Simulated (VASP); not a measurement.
# P on the N site in a supercell of GaN

Wanted: what P on the N site costs in GaN and how the lattice relaxes round it. The start is a cell from a database of measured crystal structures.

Main program and level: VASP 6.6.1; PBEsol; plane waves and PAW (Ga, N), in the first sound run; inputs show where later runs differ.

**What experiment says.**

For GaN, wurtzite (bulk w-GaN, literature), “Vacancy defect in bulk and at (10overline10) surface of GaN: A combined first-principles theoretical and experimental analysis” (2017, arxiv:1710.05670) quotes earlier work: lattice constant a (a, Expt. column of Table I) 3.189 Å; lattice constant c (c, Expt. column of Table I) 5.186 Å.

“Thermoelectric Properties of GaN with Carrier Concentration Modulation: An Experimental and Theoretical Investigation” (2020, arxiv:2008.11387) quotes from earlier work for GaN, wurtzite (bulk crystal): band gap (direct gap at Gamma, literature experimental value) 3.4 eV [Rounded literature gap quoted in passing in the theory part; sample, method and …].

Most raw output is cut from this account.

The database entry behind the starting cell differs from later determinations by our own check (about 0.3 % short, ideal inner coordinate), so it need not match the best structure at ambient conditions.

## (1) The host crystal

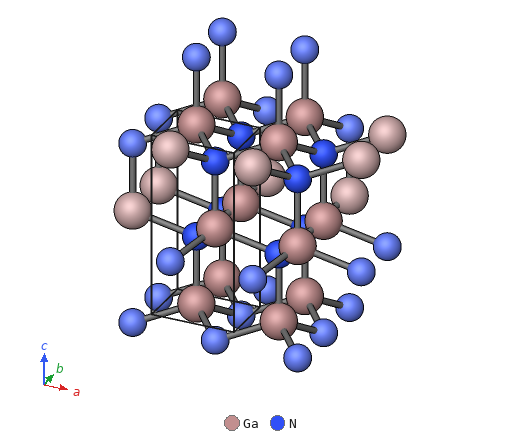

The cell as given, slightly off an axis (gallium pink, nitrogen blue). 2×2×1 cells are drawn. Some periodic images of atoms are drawn too.

Coordinates:

```
Ga N
1.0
     3.18000    0.00000    0.00000
    -1.59000    2.75396    0.00000
     0.00000    0.00000    5.16600
Ga N
2 2
Direct
  0.66667 0.33333 0.50000
  0.33333 0.66667 0.00000
  0.66667 0.33333 0.87500
  0.33333 0.66667 0.37500
```

## (2) Relaxing the host crystal

First cell and atoms are relaxed at a raised cutoff, so that later runs start from this functional's own cell.

File INCAR:

```
SYSTEM = GaN
PREC = Accurate
ENCUT = 520
EDIFF = 1E-06
NELM = 120
ISMEAR = 0
SIGMA = 0.05
LREAL = .FALSE.
ALGO = Normal
GGA = PS
NBANDS = 14
LORBIT = 11
LWAVE = .FALSE.
LCHARG = .FALSE.
KPAR = 8
IBRION = 2
NSW = 40
ISIF = 3
EDIFFG = -0.02
POTIM = 0.4
```

File POSCAR:

```
GaN
1.0
    3.1800000000      0.0000000000      0.0000000000
   -1.5900000000      2.7539607840      0.0000000000
    0.0000000000      0.0000000000      5.1660000000
Ga N
2 2
Direct
    0.6666666667      0.3333333333      0.5000000000
    0.3333333333      0.6666666667      0.0000000000
    0.6666666667      0.3333333333      0.8750000000
    0.3333333333      0.6666666667      0.3750000000
```

File KPOINTS:

```
Automatic mesh
0
Gamma
7 7 4
0 0 0
```

PAW data sets: Ga and N (PBE family, release 64).

Command:

```console
$ mpirun -np 8 vasp_std
```

Elapsed: 15 s, on 8 MPI ranks of Intel Xeon Platinum 8488C (Sapphire Rapids), shared host; peak memory 1.6 GiB; 1.9 min of CPU time.

The gap is read on the k-mesh alone, so it is an upper bound where the band edges lie off the mesh. The PAW data sets were made with PBE, which is usual practice but a small mismatch for other functionals. The data set Ga keeps the semicore shell frozen, which is cheaper and a little less accurate. The run keeps the 12 symmetry operations of its start, so it cannot find a distortion of lower symmetry.

Step by step:

```csv
step,energy less that of the first step (eV),largest force (eV/Å),pressure (GPa),volume (Å³)
1,0.0000,0.1702,8.12,45.24
2,-0.0198,0.0716,-5.31,48.31
3,-0.0437,0.0140,0.03,46.96
4,-0.0437,0.0116,-0.15,47.00
5,-0.0438,0.0167,0.08,46.94
```

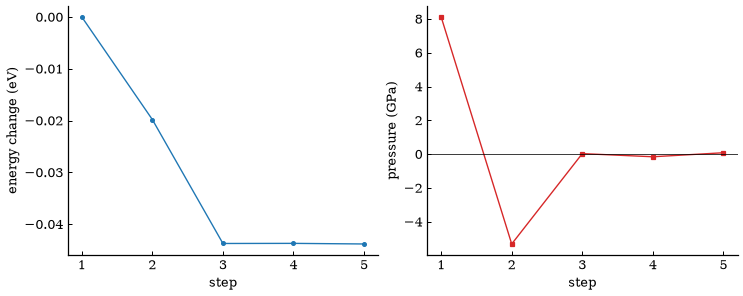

Energy and pressure along the relaxation.

```csv
"conventional cell, symmetrised",before,after,change
a (Å),3.180,3.217,+1.2 %
b (Å),3.180,3.217,+1.2 %
c (Å),5.166,5.236,+1.4 %
volume (Å³/atom),11.31,11.73,+3.8 %
```

Final coordinates:

```xyz
4
Lattice="3.2173 0.0000 0.0000 -1.6087 2.7863 0.0000 0.0000 0.0000 5.2363" Properties=species:S:1:pos:R:3 pbc="T T T"
Ga    1.6087    0.9288    2.6138
Ga    0.0000    1.8575   -0.0043
N     1.6087    0.9288    4.5861
N     0.0000    1.8575    1.9679
```

A gap read on the k-mesh alone can miss the band edges.

Numbers from this step:

```
electronic cycles              : 34
electrons                      : 16
free energy (TOTEN)            : -26.13 eV
Fermi energy                   : 2.855 eV
metallic                       : no
gap on the k-mesh              : 1.758 eV
least direct gap on the k-mesh : 1.758 eV
```

The run ended after 5 ionic steps, 0.044 eV below its first step, once forces and stress met EDIFFG = -0.02.

## (3) The supercell without the defect

System of this step: GaN. The cell holds 72 atoms: 36 Ga and 36 N. Cell: a = 9.652 Å, b = 9.652 Å, c = 10.473 Å, α = 90.0°, β = 90.0°, γ = 120.0°. It derives from GaN.

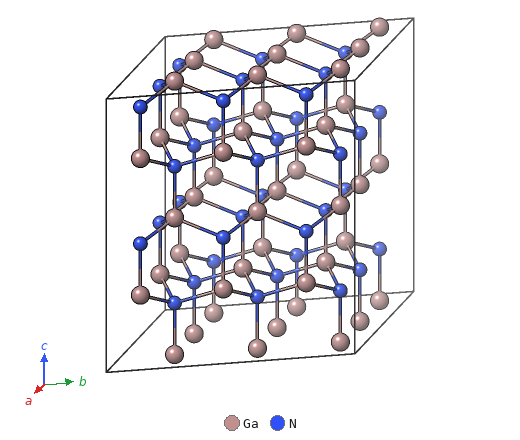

The cell of this step (gallium pink, nitrogen blue). Some periodic images of atoms are drawn too.

The same cell, mesh and cutoff without the defect give the energy to subtract and, in a gapped host, the band edges to count from, so that most errors cancel.

File INCAR:

```
SYSTEM = GaN
PREC = Normal
ENCUT = 400
EDIFF = 1E-05
NELM = 120
ISMEAR = 0
SIGMA = 0.05
LREAL = Auto
ALGO = Fast
GGA = PS
NBANDS = 200
LORBIT = 11
LWAVE = .FALSE.
LCHARG = .FALSE.
NCORE = 8
```

File POSCAR:

```
GaN
1.0
    9.6519319482      0.0000000000      0.0000000000
   -4.8259659741      8.3588182626      0.0000000000
    0.0000000000      0.0000000000     10.4725957030
Ga N
36 36
Direct
    0.2222222222      0.1111111111      0.2495870807
    0.2222222222      0.1111111111      0.7495870807
    0.2222222222      0.4444444444      0.2495870807
    0.2222222222      0.4444444444      0.7495870807
    0.2222222222      0.7777777778      0.2495870807
    0.2222222222      0.7777777778      0.7495870807
    0.5555555556      0.1111111111      0.2495870807
    0.5555555556      0.1111111111      0.7495870807
    0.5555555556      0.4444444444      0.2495870807
    0.5555555556      0.4444444444      0.7495870807
    0.5555555556      0.7777777778      0.2495870807
    0.5555555556      0.7777777778      0.7495870807
    0.8888888889      0.1111111111      0.2495870807
    0.8888888889      0.1111111111      0.7495870807
    0.8888888889      0.4444444444      0.2495870807
    0.8888888889      0.4444444444      0.7495870807
    0.8888888889      0.7777777778      0.2495870807
    0.8888888889      0.7777777778      0.7495870807
    0.1111111111      0.2222222222      0.4995870807
    0.1111111111      0.2222222222      0.9995870807
    0.1111111111      0.5555555556      0.4995870807
    0.1111111111      0.5555555556      0.9995870807
    0.1111111111      0.8888888889      0.4995870807
    0.1111111111      0.8888888889      0.9995870807
    0.4444444444      0.2222222222      0.4995870807
    0.4444444444      0.2222222222      0.9995870807
    0.4444444444      0.5555555556      0.4995870807
    0.4444444444      0.5555555556      0.9995870807
    0.4444444444      0.8888888889      0.4995870807
    0.4444444444      0.8888888889      0.9995870807
    0.7777777778      0.2222222222      0.4995870807
    0.7777777778      0.2222222222      0.9995870807
    0.7777777778      0.5555555556      0.4995870807
    0.7777777778      0.5555555556      0.9995870807
    0.7777777778      0.8888888889      0.4995870807
    0.7777777778      0.8888888889      0.9995870807
    0.2222222222      0.1111111111      0.4379129193
    0.2222222222      0.1111111111      0.9379129193
    0.2222222222      0.4444444444      0.4379129193
    0.2222222222      0.4444444444      0.9379129193
    0.2222222222      0.7777777778      0.4379129193
    0.2222222222      0.7777777778      0.9379129193
    0.5555555556      0.1111111111      0.4379129193
    0.5555555556      0.1111111111      0.9379129193
    0.5555555556      0.4444444444      0.4379129193
    0.5555555556      0.4444444444      0.9379129193
    0.5555555556      0.7777777778      0.4379129193
    0.5555555556      0.7777777778      0.9379129193
    0.8888888889      0.1111111111      0.4379129193
    0.8888888889      0.1111111111      0.9379129193
    0.8888888889      0.4444444444      0.4379129193
    0.8888888889      0.4444444444      0.9379129193
    0.8888888889      0.7777777778      0.4379129193
    0.8888888889      0.7777777778      0.9379129193
    0.1111111111      0.2222222222      0.1879129193
    0.1111111111      0.2222222222      0.6879129193
    0.1111111111      0.5555555556      0.1879129193
    0.1111111111      0.5555555556      0.6879129193
    0.1111111111      0.8888888889      0.1879129193
    0.1111111111      0.8888888889      0.6879129193
    0.4444444444      0.2222222222      0.1879129193
    0.4444444444      0.2222222222      0.6879129193
    0.4444444444      0.5555555556      0.1879129193
    0.4444444444      0.5555555556      0.6879129193
    0.4444444444      0.8888888889      0.1879129193
    0.4444444444      0.8888888889      0.6879129193
    0.7777777778      0.2222222222      0.1879129193
    0.7777777778      0.2222222222      0.6879129193
    0.7777777778      0.5555555556      0.1879129193
    0.7777777778      0.5555555556      0.6879129193
    0.7777777778      0.8888888889      0.1879129193
    0.7777777778      0.8888888889      0.6879129193
```

File KPOINTS:

```
Automatic mesh
0
Gamma
2 2 1
0 0 0
```

Command:

```console
$ mpirun -np 8 vasp_std
```

Wall time 53 s (8 MPI ranks); peak memory 1.3 GiB.

Numbers from this step:

```yaml
electronic_cycles: 16
electrons: 288
free_energy_toten: -470.4488 eV
fermi_energy: 2.890 eV
gap_on_the_k_mesh: 1.746 eV
```

No direct gap is given, since this cell folds other wave vectors onto the zone centre.

At this cutoff and mesh the cell shows a pressure of -2.9 GPa, where the relaxation had removed it: an error of the smaller basis, which host and defect cells share.

The perfect cell has a gap of 1.75 eV on this mesh, with its valence-band top at 2.631 eV, and only the neutral defect is run.

## (4) Reference P

This step: PBEsol; plane waves and PAW (P) (VASP 6.6.1).

System of this step: P. The structure is orthorhombic, space group Cmce (No. 64). Conventional cell: a = 3.295 Å, b = 10.930 Å, c = 4.544 Å, α = 90.00°, β = 90.00°, γ = 90.00°. Nearest to P lie 3 P at 2.20 to 2.25 Å.

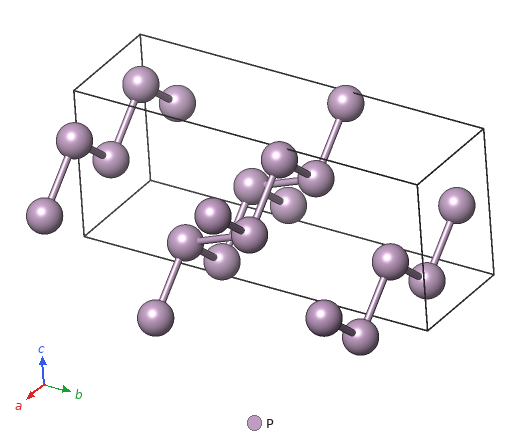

The cell of this step (phosphorus pink). 2×1×1 conventional cells are drawn. Some periodic images of atoms are drawn too.

The reference for P is its crystal, relaxed at the cutoff of the large cell.

File INCAR:

```
SYSTEM = P
PREC = Normal
ENCUT = 400
EDIFF = 1E-05
NELM = 120
ISMEAR = 0
SIGMA = 0.1
LREAL = Auto
ALGO = Fast
GGA = PS
NBANDS = 16
LORBIT = 11
LWAVE = .FALSE.
LCHARG = .FALSE.
KPAR = 8
IBRION = 2
NSW = 25
ISIF = 3
EDIFFG = -0.02
POTIM = 0.4
```

File POSCAR:

```
P
1.0
    1.6477431241     -5.4650377251      0.0000000000
    1.6477431241      5.4650377251      0.0000000000
    0.0000000000      0.0000000000      4.5436355900
P
4
Direct
    0.4041431300      0.5958568700      0.9111848300
    0.5958568700      0.4041431300      0.0888151700
    0.0958568700      0.9041431300      0.4111848300
    0.9041431300      0.0958568700      0.5888151700
```

File KPOINTS:

```
Automatic mesh
0
Gamma
8 8 6
0 0 0
```

PAW data sets: P (PBE family, release 64).

Command:

```console
$ mpirun -np 8 vasp_std
```

Run time: 1.7 min. Hardware: 8 MPI ranks; peak memory 1.7 GiB.

After so large a change of volume the plane waves of the start cell no longer fit, so the final stress carries a basis-set error. The run keeps the 8 symmetry operations of its start, so it cannot find a distortion of lower symmetry.

Step by step:

```csv
step,energy less that of the first step (eV),largest force (eV/Å),pressure (GPa),volume (Å³)
1,0.0000,0.2763,-0.69,81.83
2,-0.0126,0.1747,-0.52,81.00
3,-0.0184,0.1810,-0.30,79.89
4,-0.0276,0.1166,-0.14,79.07
5,-0.0398,0.1283,0.37,76.72
6,-0.0473,0.0941,0.17,76.31
7,-0.0632,0.0146,-0.32,75.07
8,-0.0687,0.1325,-1.13,72.54
9,-0.0704,0.0980,-0.89,73.43
10,-0.0736,0.0779,-0.17,72.47
11,-0.0738,0.1040,0.19,72.04
12,-0.0739,0.0964,0.13,72.13
13,-0.0754,0.0713,0.11,71.91
14,-0.0778,0.0171,0.15,71.26
15,-0.0779,0.0264,0.16,71.12
16,-0.0788,0.0589,-0.07,71.13
17,-0.0788,0.0595,-0.06,71.13
18,-0.0794,0.0322,0.07,71.06
19,-0.0796,0.0215,0.13,70.99
20,-0.0796,0.0206,0.16,70.98
21,-0.0797,0.0409,-0.11,71.18
22,-0.0798,0.0137,-0.01,71.10
```

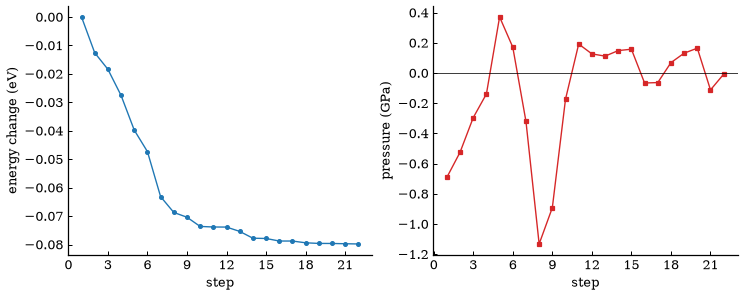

Energy and pressure along the relaxation.

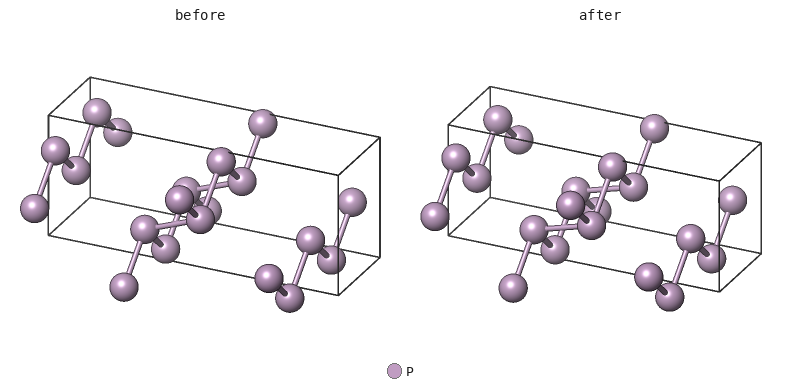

The structure before and after the relaxation, drawn at the same scale.

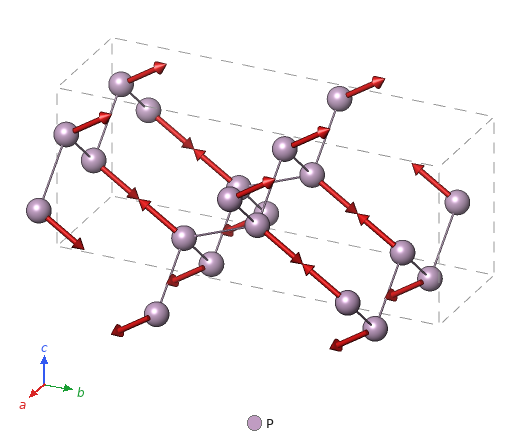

Displacements in the relaxation, exaggerated, measured against the changing cell; the longest in the cell stands for 0.12 Å. 2×1×1 conventional cells are drawn. Some periodic images of atoms are drawn too.

```csv
"conventional cell, symmetrised",before,after,change
a (Å),3.295,3.318,+0.7 %
b (Å),10.930,10.226,-6.4 %
c (Å),4.544,4.191,-7.8 %
volume (Å³/atom),20.46,17.77,-13.1 %
```

The atoms that moved most (Å, as changes of fractional coordinates times the final cell):

```csv
atom,dx,dy,dz,length
P1,0.000,0.103,0.067,0.123
P4,0.000,0.103,-0.067,0.123
P2,0.000,-0.103,-0.067,0.123
P3,0.000,-0.103,0.067,0.123
```

The relaxed structure:

```xyz
4
Lattice="1.6590 -5.1132 0.0000 1.6590 5.1132 0.0000 0.0000 0.0000 4.1908" Properties=species:S:1:pos:R:3 pbc="T T T"
P     1.6590    1.0832    3.8858
P     1.6590   -1.0832    0.3050
P     1.6590    4.0299    1.7904
P     1.6590   -4.0299    2.4004
```

Numbers from this step:

| Property | Result |
| --- | --- |
| electronic cycles | 119 |
| electrons | 20 |
| free energy (TOTEN) | -23.03 eV |
| energy at zero smearing | -23.03 eV |
| Fermi energy | 7.258 eV |
| metallic | yes |

The run ended after 22 ionic steps, 0.080 eV below its first step, once forces and stress met EDIFFG = -0.02.

Energy at zero smearing: -23.03365 eV.

## (5) Relaxing the atoms

This step: PBEsol; plane waves and PAW (N) (VASP 6.6.1).

System of this step: N2. The cell holds 2 atoms: 2 N. Its edges and angles: a = 11.000 Å, b = 11.500 Å, c = 14.000 Å, α = 90.0°, β = 90.0°, γ = 90.0°. Vacuum lies along a, b and c.

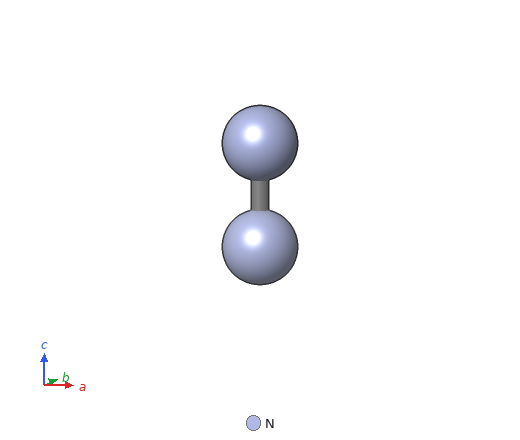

The cell of this step (nitrogen light blue).

The reference for N is the N2 molecule, relaxed in a box at the cutoff of the large cell.

File INCAR:

```
SYSTEM = N
PREC = Normal
ENCUT = 400
EDIFF = 1E-05
NELM = 120
ISMEAR = 0
SIGMA = 0.01
LREAL = Auto
ALGO = Fast
GGA = PS
NBANDS = 11
LORBIT = 11
LWAVE = .FALSE.
LCHARG = .FALSE.
NCORE = 8
IBRION = 2
NSW = 20
ISIF = 2
EDIFFG = -0.03
POTIM = 0.4
MAXMIX = 40
ISYM = 0
```

File POSCAR:

```
N
1.0
   11.0000000000      0.0000000000      0.0000000000
    0.0000000000     11.5000000000      0.0000000000
    0.0000000000      0.0000000000     14.0000000000
N
2
Direct
    0.5000000000      0.5000000000      0.4607142900
    0.5000000000      0.5000000000      0.5392857100
```

File KPOINTS:

```
Automatic mesh
0
Gamma
1 1 1
0 0 0
```

PAW data sets: N (PBE family, release 64).

Command:

```console
$ mpirun -np 8 vasp_gam
```

Elapsed: 13 s, on 8 MPI ranks; peak memory 1.4 GiB; 97 s of CPU time.

Relaxation path:

```csv
step,energy less that of the first step (eV),largest force (eV/Å)
1,0.0000,2.5754
2,1.6180,14.1302
3,-0.0199,0.2435
4,-0.0200,0.0045
```

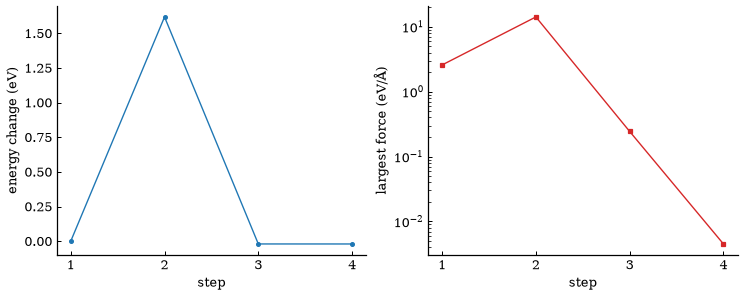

Energy and largest force along the relaxation.

Final coordinates:

```cif
data_structure
_symmetry_space_group_name_H-M 'P 1'
_symmetry_Int_Tables_number 1
_cell_length_a 11.0000
_cell_length_b 11.5000
_cell_length_c 14.0000
_cell_angle_alpha 90.000
_cell_angle_beta 90.000
_cell_angle_gamma 90.000
_cell_volume 1771.00
loop_
_atom_site_label
_atom_site_type_symbol
_atom_site_fract_x
_atom_site_fract_y
_atom_site_fract_z
_atom_site_occupancy
N1 N 0.50000 0.50000 0.46015 1
N2 N 0.50000 0.50000 0.53985 1
```

Numbers from this step:

- electronic cycles: 45
- electrons: 10
- free energy (TOTEN): -17.02 eV
- gap between the highest filled and lowest empty level: 7.957 eV

The run ended after 4 ionic steps, 0.020 eV below its first step, once the forces on the free atoms met EDIFFG = -0.03.

Energy at zero smearing: -17.01643 eV.

## (6) Reference Ga

This step: PBEsol; plane waves and PAW (Ga) (VASP 6.6.1).

System of this step: Ga. Symmetry: Cmce, No. 64, orthorhombic system. The conventional cell has a = 4.432 Å, b = 7.598 Å, c = 4.556 Å, α = 90.00°, β = 90.00°, γ = 90.00°. Ga has 7 Ga at 2.49 to 2.75 Å nearest.

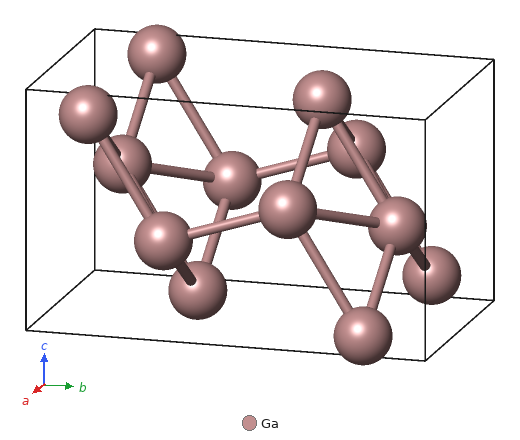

The cell of this step (gallium pink). Some periodic images of atoms are drawn too.

Ga is not exchanged here; its energy serves the host's formation enthalpy.

File INCAR:

```
SYSTEM = Ga
PREC = Normal
ENCUT = 400
EDIFF = 1E-05
NELM = 120
ISMEAR = 1
SIGMA = 0.1
LREAL = Auto
ALGO = Fast
GGA = PS
NBANDS = 12
LORBIT = 11
LWAVE = .FALSE.
LCHARG = .FALSE.
KPAR = 8
IBRION = 2
NSW = 25
ISIF = 3
EDIFFG = -0.02
POTIM = 0.4
```

File POSCAR:

```
Ga
1.0
    2.2160233304     -3.7989918401      0.0000000000
    2.2160233304      3.7989918401      0.0000000000
    0.0000000000      0.0000000000      4.5555035300
Ga
4
Direct
    0.6556957200      0.3443042800      0.4154013900
    0.8443042800      0.1556957200      0.9154013900
    0.3443042800      0.6556957200      0.5845986100
    0.1556957200      0.8443042800      0.0845986100
```

File KPOINTS:

```
Automatic mesh
0
Gamma
7 7 6
0 0 0
```

Potentials, in the order of the species: Ga (PBE family, release 64).

Command:

```console
$ mpirun -np 8 vasp_std
```

Elapsed: 7.6 s, on 8 MPI ranks; peak memory 1.3 GiB.

The k-mesh is coarse for a metal.

Relaxation path:

```csv
step,energy less that of the first step (eV),largest force (eV/Å),pressure (GPa),volume (Å³)
1,0.0000,0.0272,0.36,76.70
2,-0.0005,0.0202,-0.04,77.08
3,-0.0005,0.0179,-0.06,77.12
```

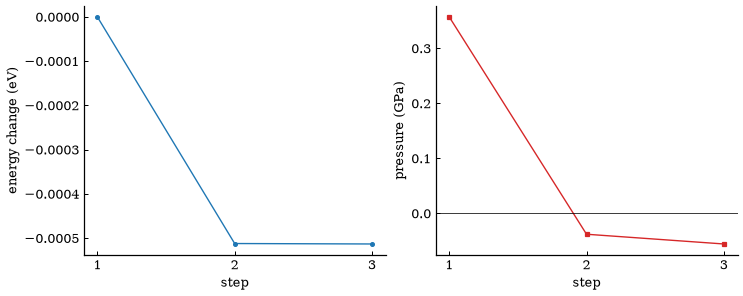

Energy and pressure along the relaxation.

```csv
"conventional cell, symmetrised",before,after,change
a (Å),4.432,4.440,+0.2 %
b (Å),7.598,7.617,+0.3 %
c (Å),4.556,4.561,+0.1 %
volume (Å³/atom),19.18,19.28,+0.5 %
```

Final coordinates:

```xyz
4
Lattice="2.2199 -3.8086 0.0000 2.2199 3.8086 0.0000 0.0000 0.0000 4.5605" Properties=species:S:1:pos:R:3 pbc="T T T"
Ga    2.2199   -1.1849    1.8948
Ga    2.2199   -2.6237    4.1750
Ga    2.2199    1.1849    2.6658
Ga    2.2199    2.6237    0.3855
```

Numbers from this step:

| Item | Value |
| --- | --- |
| electronic cycles | 15 |
| electrons | 12 |
| free energy (TOTEN) | -13.35 eV |
| energy at zero smearing | -13.35 eV |
| Fermi energy | 2.337 eV |

The run ended after 3 ionic steps, 0.001 eV below its first step, once forces and stress met EDIFFG = -0.02.

Energy at zero smearing: -13.35485 eV.

(Continued in part 2 of 2.)

[Lines on the potential files, build, host, timing and source positions are cut from VASP's logs without a mark.]

[Logs are printed without paths, hosts, clocks, repeated set-up lines and the standing remarks that a program may print on its own settings, such as how far it seeks lower states.]

[Hosts, paths, dates, database ids (printed as entryN), source tags and the programs' standing remarks are cut or masked in the printed files.]

[Runs that stopped without an error message from VASP are left out.]

[In band tables of VASP the shares of atoms and orbitals are scaled to a sum of 1 inside the atoms' spheres.]
